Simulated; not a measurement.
**The cluster CrO3+ (doublet): one molecule under many settings**

How do the results and run time of the cluster CrO3+ (doublet) respond when the settings are drawn wide?

Program: an electronic-structure code, Gaussian basis. Level of theory: the settings change from run to run. These are calculated values, not measurements.

1 further run of the same task is left out (for a known fault of the program). Runs told in other sessions of the task aren't counted.

### 1 The relaxed structure

The structure was relaxed beforehand with r2SCAN-D4 in a triple-zeta def2 set.

4 atoms, charge 1, spin multiplicity 2.

Atoms are counted from 1 here; the program's logs count them from 0.

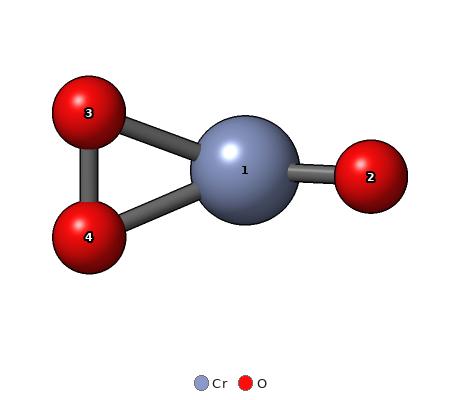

The geometry (chromium light blue, oxygen red); atoms are numbered from 1 in the order of the file.

### 2 BHLYP/def2-mTZVPP

Options: multiplicity 4, coordinates scaled by 1.25, D4 dispersion.

in.yaml

```yaml
crystal:
  periodic: [false, false, false]
  atoms:
    - {symbol: Cr, position_ang: [-0.762925, 0.120539, 0.337556]}
    - {symbol: O, position_ang: [-1.338308, 1.857749, -0.223772]}
    - {symbol: O, position_ang: [1.397392, -0.660821, 0.612402]}
    - {symbol: O, position_ang: [0.703854, -1.317479, -0.726199]}
basis:
  gaussian: {orbitals: def2-mTZVPP}
total_charge: 1
magnetization: {spin_polarized: true, initial_magnetization: 3}
hamiltonian: {xc: {name: BHLYP}, dispersion: d4}
scf: {omitted_lower_state_checks: [starts]}
```

Run with:

```console
$ dft run in.yaml --threads 4 --pin off --events-out ev --progress --plain --max-ram 3916MiB
```

Log:

```text
Functional definition: BHLYP
  name "BHLYP"
  cite "Becke, J. Chem. Phys. 98, 1372 (1993) doi:10.1063/1.464304"
  cite "Becke, Phys. Rev. A 38, 3098 (1988) doi:10.1103/PhysRevA.38.3098"
  cite "Lee, Yang & Parr, Phys. Rev. B 37, 785 (1988) doi:10.1103/PhysRevB.37.785"
  parameter a = 0.5
  exchange = (1 - a)*b88_x + a*exact_x
  correlation = lyp_c
these checks for a lower state are left out or cut short: starts
990 factors; integrals over basis functions are off by at most 3.9e-4 eV
mean field evaluation 1: about -34478.4068 eV, gradient 1.1e2 eV
mean field evaluation 2: about -33542.1407 eV, gradient 4.9e2 eV
mean field evaluation 4: about -34149.8174 eV, gradient 3.2e2 eV
mean field evaluation 8: about -34540.9912 eV, gradient 1.2e1 eV
mean field evaluation 16: about -34542.4131 eV, gradient 5.8e-1 eV
mean field evaluation 32: about -34542.8733 eV, gradient 5.2e-2 eV
mean field -34542.88163608 eV, -1269.4274861198 hartree, gradient 3.6e-6 eV, S^2 5.387005; 0 other end points of the search recorded, 0 dependent functions left out
reference -34542.88176595 eV, -1269.4274908925 hartree; 25, 22 occupied and 80, 83 virtual orbitals, 990 factors
Total energy: -34542.96342843 eV, -1269.4304919334 hartree
Checks for a lower state left out: starts
```

Run time: 17 s. Hardware: 4 threads of Arm Neoverse V1, shared host.

⟨S²⟩ 5.387. The spin excess of 1.64 shows a contaminated determinant.

### 3 wB97X-V/def2-SVP

This run has atoms shaken by 0.03 Å.

in.yaml

```yaml
crystal:
  periodic: [false, false, false]
  atoms:
    - {symbol: Cr, position_ang: [-0.615224, 0.091747, 0.313211]}
    - {symbol: O, position_ang: [-1.076139, 1.488153, -0.202908]}
    - {symbol: O, position_ang: [1.098938, -0.574230, 0.547281]}
    - {symbol: O, position_ang: [0.529886, -1.087313, -0.630159]}
basis:
  gaussian: {orbitals: def2-SVP}
total_charge: 1
magnetization: {spin_polarized: true, initial_magnetization: 1}
hamiltonian: {xc: {name: wB97X-V}}
output: {forces: true}
```

The command is unchanged.

Log, shortened:

```text
Functional definition: wB97X-V
  name "wB97X-V"
  cite "Mardirossian & Head-Gordon, Phys. Chem. Chem. Phys. 16, 9904 (2014) doi:10.1039/C3CP54374A"
  cite "Becke, J. Chem. Phys. 107, 8554 (1997) doi:10.1063/1.475007"
  cite "Vydrov & Van Voorhis, J. Chem. Phys. 133, 244103 (2010) doi:10.1063/1.3521275"
[...]
      + integral(e_c_pw_opposite_spin*poly(b97_u_opposite, cos0, cos1)) + vv10(b, c)
744 factors; integrals over basis functions are off by at most 4.3e-4 eV
125 factors; integrals over basis functions are off by at most 1.1e-4 eV
[...]
mean field -34535.44884089 eV, -1269.1543359348 hartree, gradient 2.2e-5 eV, S^2 1.863452; 14 other end points of the search recorded, 0 dependent functions left out
[...]
reference -34535.44883717 eV, -1269.1543357979 hartree; 24, 23 occupied and 49, 50 virtual orbitals, 744 factors
Total energy: -34535.44883717 eV, -1269.1543357979 hartree
Atom 0 at    -0.615224     0.091747     0.313211 Å, force    -1.124352     2.783440    -1.456653 eV/Å
Atom 1 at    -1.076139     1.488153    -0.202908 Å, force     0.865590    -2.704898     1.190662 eV/Å
Atom 2 at     1.098938    -0.574230     0.547281 Å, force    -1.335973    -1.649467    -3.549197 eV/Å
Atom 3 at     0.529886    -1.087313    -0.630159 Å, force     1.594735     1.570925     3.815188 eV/Å
Dipole moment:    -0.543145    -0.206307     0.443784 e Å
```

Run time: 36 s. Hardware: 4 threads of Arm Neoverse V1, shared host.

Largest force 4.423 eV/Å, ⟨S²⟩ 1.863. The spin excess of 1.11 shows a contaminated determinant.

### 4 SPW92/def2-TZVPP

Set apart from the defaults: charge +2, multiplicity 1.

in.yaml

```yaml
crystal:
  periodic: [false, false, false]
  atoms:
    - {symbol: Cr, position_ang: [-0.610340, 0.096431, 0.270045]}
    - {symbol: O, position_ang: [-1.070646, 1.486199, -0.179018]}
    - {symbol: O, position_ang: [1.117913, -0.528657, 0.489922]}
    - {symbol: O, position_ang: [0.563083, -1.053983, -0.580959]}
basis:
  gaussian: {orbitals: def2-TZVPP}
total_charge: 2
hamiltonian: {xc: {name: SPW92}}
scf: {omitted_lower_state_checks: [starts]}
```

The command is unchanged.

Log:

```text
Functional definition: SPW92
  name "SPW92"
  cite "Dirac, Proc. Camb. Phil. Soc. 26, 376 (1930) doi:10.1017/S0305004100016108"
  cite "Slater, Phys. Rev. 81, 385 (1951) doi:10.1103/PhysRev.81.385"
  cite "Perdew & Wang, Phys. Rev. B 45, 13244 (1992) doi:10.1103/PhysRevB.45.13244"
  exchange = slater_x
  correlation = pw_c
these checks for a lower state are left out or cut short: starts
872 factors; their error is unknown
mean field evaluation 1: about -34389.7630 eV, gradient 1.6e2 eV
mean field evaluation 2: about -33544.3112 eV, gradient 6.6e2 eV
mean field evaluation 4: about -33969.3899 eV, gradient 4.6e2 eV
mean field evaluation 8: about -34432.6778 eV, gradient 9.6e-1 eV
mean field evaluation 16: about -34432.7402 eV, gradient 6.6e-6 eV
mean field -34432.74024276 eV, -1265.3798645719 hartree, gradient 7.1e-6 eV, S^2 0.000000; 0 other end points of the search recorded, 0 dependent functions left out
reference -34432.74027992 eV, -1265.3798659374 hartree; 23, 23 occupied and 134, 134 virtual orbitals, 872 factors
Total energy: -34432.74027992 eV, -1265.3798659374 hartree
Checks for a lower state left out: starts
```

Run time: 0.9 s. Hardware: 4 threads of Arm Neoverse V1, shared host.

### 5 HSE06/def2-TZVPP

Options: multiplicity 4, atoms shaken by 0.03 Å, finite nuclei, a point charge of 2.00 e beside it, D3(BJ) dispersion.

in.yaml

```yaml
crystal:
  periodic: [false, false, false]
  atoms:
    - {symbol: Cr, position_ang: [-0.540542, 0.089203, 0.287169]}
    - {symbol: O, position_ang: [-1.066400, 1.436980, -0.148780]}
    - {symbol: O, position_ang: [1.084068, -0.486651, 0.498203]}
    - {symbol: O, position_ang: [0.554171, -1.037848, -0.606917]}
basis:
  gaussian: {orbitals: def2-TZVPP, nuclear_model: gaussian, point_charges: [{charge: 2.00, position_ang: [4.626, 0.464, 0.604]}]}
total_charge: 1
magnetization: {spin_polarized: true, initial_magnetization: 3}
hamiltonian: {xc: {name: HSE06}, dispersion: d3bj}
scf: {omitted_lower_state_checks: [starts]}
output: {forces: true}
```

The command is unchanged.

Log, shortened:

```text
Functional definition: HSE06
  name "HSE06"
  cite "Heyd, Scuseria & Ernzerhof, J. Chem. Phys. 118, 8207 (2003) doi:10.1063/1.1564060"
  cite "Krukau, Vydrov, Izmaylov & Scuseria, J. Chem. Phys. 125, 224106 (2006) doi:10.1063/1.2404663"
  cite "Heyd & Scuseria, J. Chem. Phys. 120, 7274 (2004) doi:10.1063/1.1668634"
  cite "Ernzerhof & Perdew, J. Chem. Phys. 109, 3313 (1998) doi:10.1063/1.476928"
  cite "Perdew, Burke & Ernzerhof, Phys. Rev. Lett. 77, 3865 (1996) doi:10.1103/PhysRevLett.77.3865"
  parent pbe
[...]
  # The whole range is PBE's own exchange, as in plane waves. The composition of these papers is wPBEh.
[...]
964 factors; their error is unknown
64 factors; integrals over basis functions are off by at most 5.5e-6 eV
[...]
mean field -34535.32979895 eV, -1269.1499612240 hartree, gradient 1.6e-5 eV, S^2 3.866572; 0 other end points of the search recorded, 0 dependent functions left out
[...]
reference -34535.32983739 eV, -1269.1499626368 hartree; 25, 22 occupied and 132, 135 virtual orbitals, 964 factors
Total energy: -34535.37199983 eV, -1269.1515120778 hartree
Atom 0 at    -0.540542     0.089203     0.287169 Å, force    -6.752828     2.803176     0.610763 eV/Å
Atom 1 at    -1.066400     1.436980    -0.148780 Å, force     0.291891    -0.045612     0.105726 eV/Å
Atom 2 at     1.084068    -0.486651     0.498203 Å, force     3.368801    -1.927621    -1.130614 eV/Å
Atom 3 at     0.554171    -1.037848    -0.606917 Å, force     2.330719    -0.861429     0.369889 eV/Å
Dipole moment:    -0.768843    -0.220236     0.284119 e Å
Checks for a lower state left out: starts
```

It took 3.7 s on 4 threads of Arm Neoverse V1, shared host.

Largest force 7.337 eV/Å, ⟨S²⟩ 3.867. The spin excess of 0.12 shows a contaminated determinant.

### 6 All runs side by side

```csv
level,charge,multiplicity,geometry,functions,energy (eV),time
BHLYP/def2-mTZVPP,1,4,scaled,105,-34542.963,17 s
wB97X-V/def2-SVP,1,2,shaken,73,-34535.449,36 s
SPW92/def2-TZVPP,2,1,relaxed,157,-34432.740,0.9 s
HSE06/def2-TZVPP,1,4,"shaken, point charge",157,-34535.372,3.7 s
```

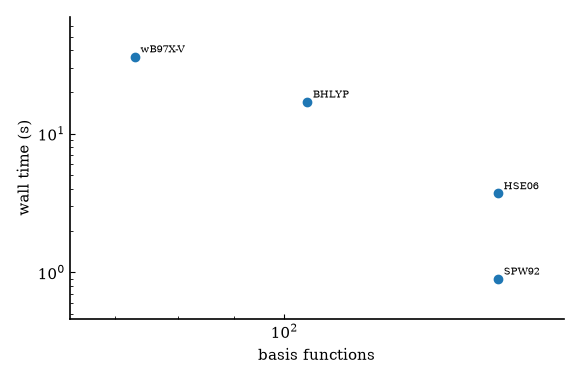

Wall time against the number of basis functions (shared host).

### 7 Results

| quantity | value |
| --- | --- |
| runs | 4 |
| quickest | SPW92/def2-TZVPP, 0.9 s |
| slowest | wB97X-V/def2-SVP, 36 s |

The runs differ in state or geometry as well as level, so their energies can't be set against each other. wB97X-V/def2-SVP took 40 times as long as SPW92/def2-TZVPP. The jobs differ in tasks and options as well as level.
